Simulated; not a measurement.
## Charge state −1 of Cs_Sr in SrO (Fm-3m)

Wanted: the geometry of Cs_Sr at charge −1 in SrO (Fm-3m), and the states that it brings. We take a cell of 54 host atoms with 1 Sr taken out and 1 Cs put in.

Main program and level: unnamed code; plane-wave PAW DFT, r2SCAN; relaxation and single points of a defect supercell at fixed charge in a uniform background.

**1. The starting structure**

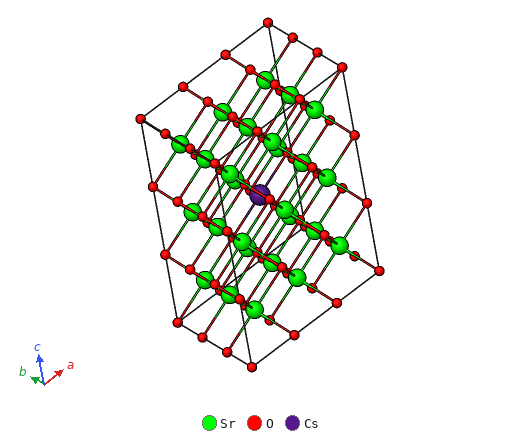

Start, viewed slightly off an axis; strontium green, oxygen red, caesium purple. Bonds to atoms that aren't drawn are left out. Some periodic images of atoms are drawn too.

The cell holds 54 atoms: 26 Sr, 27 O and 1 Cs. Its edges and angles: a = 10.947 Å, b = 10.947 Å, c = 10.947 Å, α = 60.0°, β = 60.0°, γ = 60.0°. It derives from SrO (space group Fm-3m). Nearest the centre at fractional (0.500, 0.500, 0.500): Cs27 at 0.00 Å, O30 at 2.58 Å, O36 at 2.58 Å, O52 at 2.58 Å, O48 at 2.58 Å, O46 at 2.58 Å, O34 at 2.58 Å, Sr11 at 3.65 Å. The cell carries charge −1.

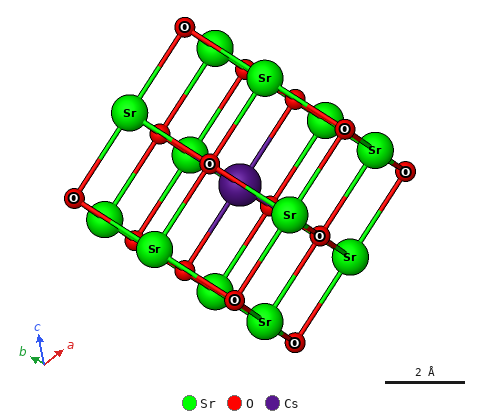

The atoms within 5 Å of the centre.

The host's dielectric constants go in as inputs: 3.86 for the electrons alone, 21.43 with the ions, computed on the host (DFPT, PBEsol, on the r2SCAN cell), and a cell off the functional's own equilibrium shifts the ionic part.

The cell's shortest repeat is 10.9 Å.

**2. Relaxing the atoms, r2SCAN**

Each atom starts 0.05 Å or so off its site in a random direction: a symmetric start keeps its symmetry, and would miss off-centre moves and Jahn–Teller distortions. Forces are taken at one point at (¼, ¼, ¼). The cell holds 1 electron more than the neutral one, with a uniform background that keeps it neutral on the whole.

The input, qm1.relax/input.yaml:

```yaml
crystal:
  lattice:
    - [0.0, 7.74040792, 7.74040792]
    - [7.74040792, 0.0, 7.74040792]
    - [7.74040792, 7.74040792, 0.0]
  atoms:
    - { symbol: Sr, position: [0.16666667, 0.16666667, 0.16666667] }
    - { symbol: O, position: [0.0, 0.0, 0.0] }
    - { symbol: Sr, position: [0.16666667, 0.16666667, 0.5] }
    - { symbol: O, position: [0.0, 0.0, 0.33333333] }
    - { symbol: Sr, position: [0.16666667, 0.16666667, 0.83333333] }
    - { symbol: O, position: [0.0, 0.0, 0.66666667] }
    - { symbol: Sr, position: [0.16666667, 0.5, 0.16666667] }
    - { symbol: O, position: [0.0, 0.33333333, 0.0] }
    - { symbol: Sr, position: [0.16666667, 0.5, 0.5] }
    - { symbol: O, position: [0.0, 0.33333333, 0.33333333] }
    - { symbol: Sr, position: [0.16666667, 0.5, 0.83333333] }
    - { symbol: O, position: [0.0, 0.33333333, 0.66666667] }
    - { symbol: Sr, position: [0.16666667, 0.83333333, 0.16666667] }
    - { symbol: O, position: [0.0, 0.66666667, 0.0] }
    - { symbol: Sr, position: [0.16666667, 0.83333333, 0.5] }
    - { symbol: O, position: [0.0, 0.66666667, 0.33333333] }
    - { symbol: Sr, position: [0.16666667, 0.83333333, 0.83333333] }
    - { symbol: O, position: [0.0, 0.66666667, 0.66666667] }
    - { symbol: Sr, position: [0.5, 0.16666667, 0.16666667] }
    - { symbol: O, position: [0.33333333, 0.0, 0.0] }
    - { symbol: Sr, position: [0.5, 0.16666667, 0.5] }
    - { symbol: O, position: [0.33333333, 0.0, 0.33333333] }
    - { symbol: Sr, position: [0.5, 0.16666667, 0.83333333] }
    - { symbol: O, position: [0.33333333, 0.0, 0.66666667] }
    - { symbol: Sr, position: [0.5, 0.5, 0.16666667] }
    - { symbol: O, position: [0.33333333, 0.33333333, 0.0] }
    - { symbol: Cs, position: [0.5, 0.5, 0.5] }
    - { symbol: O, position: [0.33333333, 0.33333333, 0.33333333] }
    - { symbol: Sr, position: [0.5, 0.5, 0.83333333] }
    - { symbol: O, position: [0.33333333, 0.33333333, 0.66666667] }
    - { symbol: Sr, position: [0.5, 0.83333333, 0.16666667] }
    - { symbol: O, position: [0.33333333, 0.66666667, 0.0] }
    - { symbol: Sr, position: [0.5, 0.83333333, 0.5] }
    - { symbol: O, position: [0.33333333, 0.66666667, 0.33333333] }
    - { symbol: Sr, position: [0.5, 0.83333333, 0.83333333] }
    - { symbol: O, position: [0.33333333, 0.66666667, 0.66666667] }
    - { symbol: Sr, position: [0.83333333, 0.16666667, 0.16666667] }
    - { symbol: O, position: [0.66666667, 0.0, 0.0] }
    - { symbol: Sr, position: [0.83333333, 0.16666667, 0.5] }
    - { symbol: O, position: [0.66666667, 0.0, 0.33333333] }
    - { symbol: Sr, position: [0.83333333, 0.16666667, 0.83333333] }
    - { symbol: O, position: [0.66666667, 0.0, 0.66666667] }
    - { symbol: Sr, position: [0.83333333, 0.5, 0.16666667] }
    - { symbol: O, position: [0.66666667, 0.33333333, 0.0] }
    - { symbol: Sr, position: [0.83333333, 0.5, 0.5] }
    - { symbol: O, position: [0.66666667, 0.33333333, 0.33333333] }
    - { symbol: Sr, position: [0.83333333, 0.5, 0.83333333] }
    - { symbol: O, position: [0.66666667, 0.33333333, 0.66666667] }
    - { symbol: Sr, position: [0.83333333, 0.83333333, 0.16666667] }
    - { symbol: O, position: [0.66666667, 0.66666667, 0.0] }
    - { symbol: Sr, position: [0.83333333, 0.83333333, 0.5] }
    - { symbol: O, position: [0.66666667, 0.66666667, 0.33333333] }
    - { symbol: Sr, position: [0.83333333, 0.83333333, 0.83333333] }
    - { symbol: O, position: [0.66666667, 0.66666667, 0.66666667] }
  host:
    repeats: [3, 3, 3]
    atoms:
      - { symbol: Sr, position: [0.5, 0.5, 0.5] }
      - { symbol: O, position: [0.0, 0.0, 0.0] }
total_charge: -1
basis:
  ecutwfc: 500
  xc_grid: 2
hamiltonian:
  xc: r2scan
  pseudopotentials: { kind: paw, paw: { folder: soft_1 } }
kpoints:
  mp_grid: { grid: [1, 1, 1], shift: [0.25, 0.25, 0.25] }
scf:
  occupations: { method: fixed }
  max_iter: 60
output:
  forces: true
  charged_corrections:
    epsilon: 3.86
    static_epsilon: 21.43
    defect_position: [0.5, 0.5, 0.5]
relax:
  f_tol: 0.02
  max_steps: 80
  random_displacement: { amplitude: 0.05, seed: 7611 }
checkpoint:
  write: "../qm1.relax.run"
  compress: false
  write_wavefunctions: true
  write_every: 100000
```

Run with:

```sh
$ dft run input.yaml --threads 4 --pin off --max-ram 15073MiB --backend cpu --events-out ev --progress --plain --runs-dir out
```

Numbers of over 12 decimals in the logs are rounded to 6 here.

Output:

```text
[... repeated set-up lines and file paths are left out, and long positions are rounded to six places ...]
Engine: dft, aarch64-unknown-linux-gnu
Pseudopotentials: kind: paw
Pseudopotential: Sr, paw, valence charge 10, recommended cutoff 500 eV (meta_gga), soft_1/Sr.paw
Pseudopotential: O, paw, valence charge 6, recommended cutoff 500 eV (meta_gga), soft_1/O.paw
Pseudopotential: Cs, paw, valence charge 9, recommended cutoff 500 eV (meta_gga), soft_1/Cs.paw
Functional definition: r2SCAN
  parameter k0 = 0.174
  parameter k1 = 0.065
  parameter a1 = 4.9479
  exchange = r2scan_x(k0 = k0, k1 = k1, a1 = a1)
  correlation = r2scan_c
Crystal: 54 atoms, lattice volume = 927.516 Å³
Basis set: ecut = 500 eV, 23505 PW (Γ), exchange–correlation on 160×160×160 points (8 copies of the dense FFT grid, shifted against one another)
Bands: 270, of which v1, the nominal top of the filled ones, is band 216 counted from 1 (215 counted from 0)
Symmetry: 1 space group operations
k-points: 1
Non-local potential: Sr, projectors of the file, l = 0: 3, l = 1: 2, l = 2: 2
Non-local potential: O, projectors of the file, l = 0: 2, l = 1: 2, l = 2: 1
Non-local potential: Cs, projectors of the file, l = 0: 3, l = 1: 2, l = 2: 2, l = 3: 2
PAW form: soft (Blöchl's): semilocal exchange-correlation on the pseudo side does not see the compensation charge
PAW frozen core: Sr, regenerated for the run's functional (the file was generated under x = pbe(κ = 0.804, μ = 0.219515), c = pbe(β = 0.066725))
PAW frozen core: O, regenerated for the run's functional (the file was generated under x = pbe(κ = 0.804, μ = 0.219515), c = pbe(β = 0.066725))
PAW frozen core: Cs, regenerated for the run's functional (the file was generated under x = pbe(κ = 0.804, μ = 0.219515), c = pbe(β = 0.066725))
PAW one-centre angular grid: Sr, 302 points (default); XC on 160 Gauss nodes
PAW one-centre angular grid: O, 302 points (default); XC on 160 Gauss nodes
PAW one-centre angular grid: Cs, 302 points (default); XC on 160 Gauss nodes
Initial density: superposition of atomic densities (chi_scale 0.1, normalization cell, long waves kept (reshape's long-wave potential 0.03 eV rms))
Initial wavefunctions: pseudopotential atomic-orbital guess
Functional: x = r2scan, c = r2scan; τ floored in thin density (d = 2e-4 eV/Å³)
SCF iter   1: F=—  HF=-113546.329915 eV  |F-HF|=—  |Δ(HF+E_count)|=         —  Δρ=7.59e-2  dr2=4.12e1  dr2_τ=1.83e0  ethr=3.10e-3  ⟨swp⟩=6.0  Hψ=952  notcnv=0  defer=54
preconditioner: auto → Resta (q_TF=auto, 2.402 Å⁻¹)  ε∞=3.2  [insulator: Δε(μ)=3.128 eV  Ē_g=16.103 eV  n_scr=228 (ndim 8)  ℏωp=23.8 eV  f_vac=0.000  ε∞_Penn≈3.2]
SCF iter   2: F=—  HF=-113545.539834 eV  |F-HF|=—  |Δ(HF+E_count)|=   7.90e-1  Δρ=2.98e-2  dr2=1.03e1  dr2_τ=1.44e0  ethr=3.10e-3  ⟨swp⟩=12.0  Hψ=875  notcnv=0  defer=52
SCF iter   3: F=—  HF=-113545.249840 eV  |F-HF|=—  |Δ(HF+E_count)|=   2.90e-1  Δρ=1.55e-2  dr2=2.48e0  dr2_τ=1.12e-1  ethr=2.39e-3  ⟨swp⟩=2.0  Hψ=353  notcnv=0  defer=51
SCF iter   4: F=—  HF=-113546.084697 eV  |F-HF|=—  |Δ(HF+E_count)|=   8.35e-1  Δρ=3.14e-3  dr2=7.39e-2  dr2_τ=1.12e-2  ethr=5.75e-4  ⟨swp⟩=5.0  Hψ=418  notcnv=0  defer=52
SCF iter   5: F=—  HF=-113546.103467 eV  |F-HF|=—  |Δ(HF+E_count)|=   1.88e-2  Δρ=1.35e-3  dr2=1.35e-2  dr2_τ=1.51e-3  ethr=1.71e-5  ⟨swp⟩=6.0  Hψ=487  notcnv=0  defer=52
SCF iter   6: F=—  HF=-113546.101956 eV  |F-HF|=—  |Δ(HF+E_count)|=   1.51e-3  Δρ=4.77e-4  dr2=1.40e-3  dr2_τ=2.35e-4  ethr=3.12e-6  ⟨swp⟩=2.0  Hψ=411  notcnv=0  defer=52
SCF iter   7: F=—  HF=-113546.103994 eV  |F-HF|=—  |Δ(HF+E_count)|=   2.04e-3  Δρ=1.16e-4  dr2=8.70e-5  dr2_τ=8.04e-6  ethr=3.24e-7  ⟨swp⟩=2.0  Hψ=409  notcnv=0  defer=52
SCF iter   8: F=-113546.104004 eV  HF=-113546.104010 eV  |F-HF|=6.77e-6  |Δ(HF+E_count)|=   1.62e-5  Δρ=3.64e-5  dr2=9.67e-6  dr2_τ=1.09e-6  ethr=2.31e-9  ⟨swp⟩=5.0  Hψ=1003  notcnv=0
SCF 1 converged in 8 iterations: F = -113546.104004 eV  dr2 = 9.67e-6
  greatest PAW one-centre occupation: 0.989 electrons in one spin orbital (limit 2), on the Sr atom at site 36 (counted from 0), in its partial waves of l = 0
relax step   1: F+E_penalty+E_count = -113546.10400354 eV  Δ(F+E_penalty+E_count) = +0.000e0 eV  max|allowed force component| = 2.825e0 eV/Å  Δτ_max = 0.0000 Å  (8 SCF iters, dr2 threshold 1.00e-5 eV, accepted)
[... the SCF cycles and remarks between the steps are left out from here to the last step ...]
relax step   2: F+E_penalty+E_count = -113547.86463495 eV  Δ(F+E_penalty+E_count) = -1.761e0 eV  max|allowed force component| = 5.635e-1 eV/Å  Δτ_max = 0.1950 Å  (6 SCF iters, dr2 threshold 1.00e-4 eV, accepted)
relax step   3: F+E_penalty+E_count = -113548.09345000 eV  Δ(F+E_penalty+E_count) = -2.288e-1 eV  max|allowed force component| = 1.130e-1 eV/Å  Δτ_max = 0.0701 Å  (6 SCF iters, dr2 threshold 1.98e-5 eV, accepted)
relax step   4: F+E_penalty+E_count = -113548.10379407 eV  Δ(F+E_penalty+E_count) = -1.034e-2 eV  max|allowed force component| = 5.784e-3 eV/Å  Δτ_max = 0.0120 Å  (6 SCF iters, dr2 threshold 7.98e-7 eV, accepted)
iter 1 solved again at ethr=3.92e-11 eV; its pass at ethr=3.10e-3 eV (dr2=1.69e-7 eV) is discarded
SCF iter   1: F=—  HF=-113548.103794 eV  |F-HF|=—  |Δ(HF+E_count)|=         —  Δρ=4.75e-6  dr2=1.69e-7  dr2_τ=1.32e-8  ethr=3.92e-11  ⟨swp⟩=1.0  Hψ=687  notcnv=0  defer=50
SCF iter   2: F=-113548.103794 eV  HF=-113548.103794 eV  |F-HF|=1.09e-8  |Δ(HF+E_count)|=   3.11e-8  Δρ=2.47e-6  dr2=4.75e-8  dr2_τ=4.61e-9  ethr=2.31e-11  ⟨swp⟩=3.0  Hψ=866  notcnv=0
SCF 5 converged in 2 iterations: F = -113548.103794 eV  dr2 = 4.75e-8
relax step   5: F+E_penalty+E_count = -113548.10379412 eV  Δ(F+E_penalty+E_count) = -4.965e-8 eV  max|allowed force component| = 5.775e-3 eV/Å  Δτ_max = 0.0000 Å  (2 SCF iters, accepted)
NSCF: frozen V_eff on 1 k-points
the search or the solves at the SCF's close may have found levels that the self-consistency loop had missed (the run counts none). By its estimate they hold under 1e-12 electrons; where the run keeps them, the occupations were computed again with them
the band table was solved once a step of the walk had ended and its energy, with any forces and stress, was formed, with the checks that follow a solve (1394 applications of the Hamiltonian). They found nothing against the state; [...]
iter 1 solved again at ethr=1.10e-11 eV; its pass at ethr=3.10e-3 eV (dr2=4.77e-8 eV) is discarded
SCF iter   1: F=—  HF=-113548.103794 eV  |F-HF|=—  |Δ(HF+E_count)|=         —  Δρ=2.47e-6  dr2=4.75e-8  dr2_τ=4.62e-9  ethr=1.10e-11  ⟨swp⟩=1.0  Hψ=751  notcnv=0
SCF iter   2: F=-113548.103794 eV  HF=-113548.103794 eV  |F-HF|=5.44e-9  |Δ(HF+E_count)|=   1.18e-8  Δρ=1.41e-6  dr2=1.86e-8  dr2_τ=9.91e-10  ethr=1.10e-11  ⟨swp⟩=3.0  Hψ=680  notcnv=0
SCF 6 converged in 2 iterations: F = -113548.103794 eV  dr2 = 1.86e-8
NSCF: frozen V_eff on 1 k-points
the band table was solved once a step of the walk had ended and its energy, with any forces and stress, was formed, with the checks that follow a solve (971 applications of the Hamiltonian). They found nothing against the state; [...]
SCF converged after 2 iterations
Free energy (F): -113548.103794 eV
Harris-Foulkes:  -113548.103794 eV  (|F-HF|=5.44e-9)
Internal energy: -113548.103794 eV  (E = F + TS)
E sigma→0 (E₀):  -113548.103794 eV
Fermi energy:    7.940890 eV
--- Per-component energies (eV) ---
  E_band       = -1812.531006
  E_kinetic    = 10888.827512
  E_local      = -23585.768129  (includes V_loc(G=0)·N_el)
  E_nonlocal   = 7469.481634
  E_hartree    = 6388.218957
  E_xc         = -6445.532597
  E_vxc        = -7446.145289  (∫ρ·V_xc dr)
  E_paw        = -80036.244780  (= ΣΔE_a)
  E_vpaw       = -2340.704179  (= ΣTr[D̂ρ^β])
  E_aug_tail   = 0.007276  (compensation charges beyond the density's cutoff)
  E_vtau       = 425.333288  (kinetic-family band-sum trace: ∫τ·v_τ [+ j·A + Jᵃ·Aᵃ] dr)
  E_ewald      = -28222.484197
  E_core_change = -4.609471  (= ΣΔE_core)
  E_smearing   = -0.000000  (= −TS)
  E_closure    = 0.000000  (closes the sum)
  E_deformation_potential = -18.672093  (in the stress; not in F)
  Σ components = -113548.103794   (vs F -113548.103794, Δ=0.00e0)
--- Forces (eV/Å), atoms counted from 1 ---
  atom   1  Sr     0.00052644     0.00128704     0.00130702
  atom   2  O     -0.00345235    -0.00000417    -0.00208539
  [... 6 atoms left out ...]
  atom   9  Sr     0.00015855     0.00145461     0.00308566
  [... 1 atom left out ...]
  atom  11  Sr    -0.00038196     0.00156618     0.00193867
  [... 3 atoms left out ...]
  atom  15  Sr     0.00043267     0.00229864     0.00064480
  [... 11 atoms left out ...]
  atom  27  Cs    -0.00122943     0.00041772     0.00046582
  [... 2 atoms left out ...]
  atom  30  O      0.00151585    -0.00002341     0.00508288
  [... 3 atoms left out ...]
  atom  34  O     -0.00040916     0.00581356    -0.00131100
  [... 1 atom left out ...]
  atom  36  O     -0.00293282    -0.00233146    -0.00101554
  [... 9 atoms left out ...]
  atom  46  O      0.00531757    -0.00131310     0.00017952
  [... 1 atom left out ...]
  atom  48  O     -0.00078764    -0.00402167    -0.00163814
  [... 3 atoms left out ...]
  atom  52  O     -0.00002242    -0.00069721    -0.00454563
  [... 2 atoms left out ...]
  max |Σ_I F_I| component: 3.35e-3 eV/Å
--- Charged-cell corrections in eV (Makov–Payne, q = -1.000 e, ε = 21.430) ---
  F (periodic)     = -113548.103794  (uncorrected; the corrections below are reported, never added to it)
  E_corr1          = +0.099502  (monopole, q²α_M/2εL)
  F Makov-Payne    = -113548.004292  (F + E_corr1; no measured alignment; for a localised charge, not one spread in a band: unchecked)
  no potential alignment in this run, which stands beside a crystal: run the host's input off dft write-host-input, and read the two finished runs by dft place-levels (neither reads a slab, a wire or a sheet, whose cell leaves a vacuum)
--- Band table (eV) ---
  k-point 0: bands = ["-25.8546", "-25.8220", "-25.7881", "-25.7880", [... 262 left out ...] "15.6383", "15.6841", "15.6842", "15.7434"]
--- Relaxed structure (5 steps of the walk, 5 accepted, 0 SCFs on fresh bases) ---
  F+E_penalty+E_count = -113548.10379412 eV   max|allowed force component| = 5.775e-3 eV/Å
  atoms:
    - { symbol: Sr, position: [0.165710, 0.167515, 0.166305] }
    - { symbol: O, position: [-0.000562, 0.001293, 5.4004096236594235e-5] }
    [... 6 atoms left out ...]
    - { symbol: Sr, position: [0.166614, 0.501225, 0.500043] }
    [... 1 atom left out ...]
    - { symbol: Sr, position: [0.166600, 0.501215, 0.832900] }
    [... 3 atoms left out ...]
    - { symbol: Sr, position: [0.166592, 0.834080, 0.500027] }
    [... 11 atoms left out ...]
    - { symbol: Cs, position: [0.499358, 0.501243, 0.500057] }
    [... 2 atoms left out ...]
    - { symbol: O, position: [0.317664, 0.319365, 0.681889] }
    [... 3 atoms left out ...]
    - { symbol: O, position: [0.317643, 0.683178, 0.318177] }
    [... 1 atom left out ...]
    - { symbol: O, position: [0.317678, 0.683008, 0.681897] }
    [... 9 atoms left out ...]
    - { symbol: O, position: [0.681394, 0.319375, 0.318258] }
    [... 1 atom left out ...]
    - { symbol: O, position: [0.681280, 0.319434, 0.681817] }
    [... 3 atoms left out ...]
    - { symbol: O, position: [0.681269, 0.683016, 0.318176] }
    [... 2 atoms left out ...]
```

Run time: 92 s. Hardware: 4 threads of Arm Neoverse V2, shared host; peak memory 2.3 GiB.

Step by step:

```csv
step,energy less that of the first step (eV),largest force component (eV/Å)
1,0.0000,2.8245
2,-1.7606,0.5635
3,-1.9894,0.1130
4,-1.9998,0.0058
5,-1.9998,0.0058
```

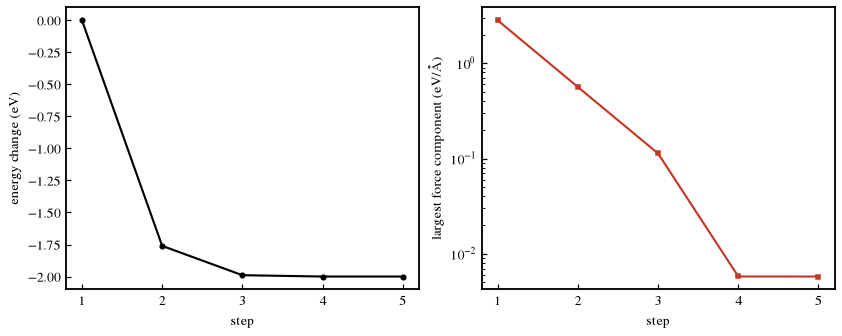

Energy and largest force along the relaxation.

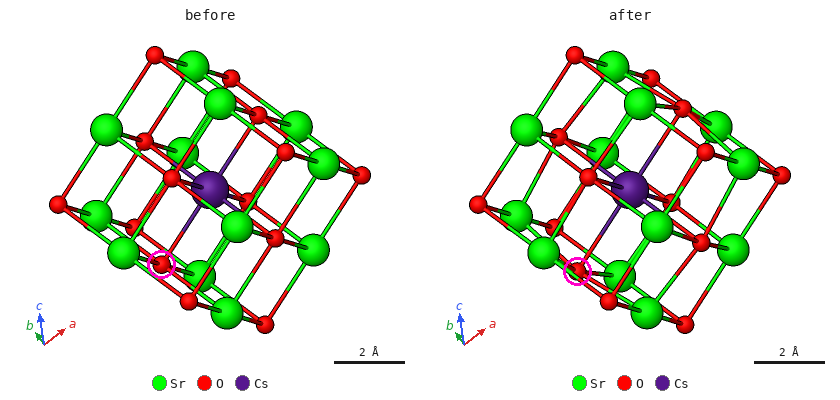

Before and after: the atoms that start within 5 Å of the centre. O34, which moves most, is ringed if it is among them.

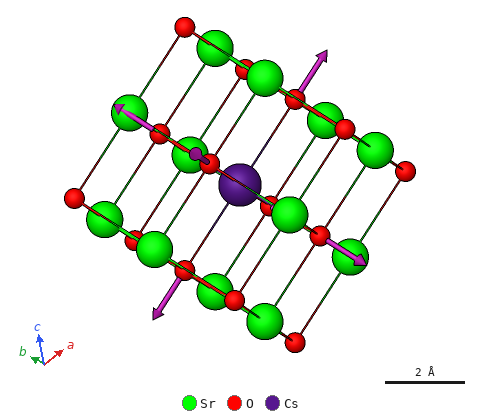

Displacements in the relaxation from the typed sites near the centre, exaggerated, the mean shift taken out; the longest in the cell stands for 0.23 Å.

The atoms that moved most (Å, from the sites as typed, ahead of the random displacement, the mean shift of all atoms taken out):

```csv
atom,dx,dy,dz,length
O34,0.001,-0.235,0.001,0.235
O30,0.000,0.000,-0.235,0.235
O36,0.235,0.001,0.000,0.235
O46,-0.235,0.001,0.001,0.235
O48,0.000,0.234,0.000,0.234
O52,-0.001,0.000,0.234,0.234
Sr17,0.030,0.001,0.001,0.030
Sr13,0.000,-0.030,-0.001,0.030
```

The largest force component ends at 0.0058 eV/Å, within the tolerance of 0.02 eV/Å. The energy fell by 2.00 eV, counted from the randomly displaced start.

Neighbours of Cs27 at the end:

```csv
atom,distance (Å)
O30,2.814
O34,2.814
O36,2.814
O46,2.815
O48,2.815
O52,2.815
Sr9,3.643
Sr25,3.643
Sr11,3.643
Sr15,3.643
Sr33,3.643
Sr21,3.643
Sr45,3.643
Sr29,3.643
Sr23,3.644
Sr43,3.644
```

(Part 1 of 2 ends here.)

[Logs are printed without paths, hosts, clocks, repeated set-up lines and the standing remarks that a program may print on its own settings, such as how far it seeks lower states.]

[Hosts, paths, dates, database ids (printed as entryN), source tags and the programs' standing remarks are cut or masked in the printed files.]

[A defect's name tells the site on which it was built; relaxed atoms can leave that site.]

[For some hosts the program warned that the k-mesh of the response run may be too coarse for force constants and the static dielectric constant; such warnings are not shown here.]
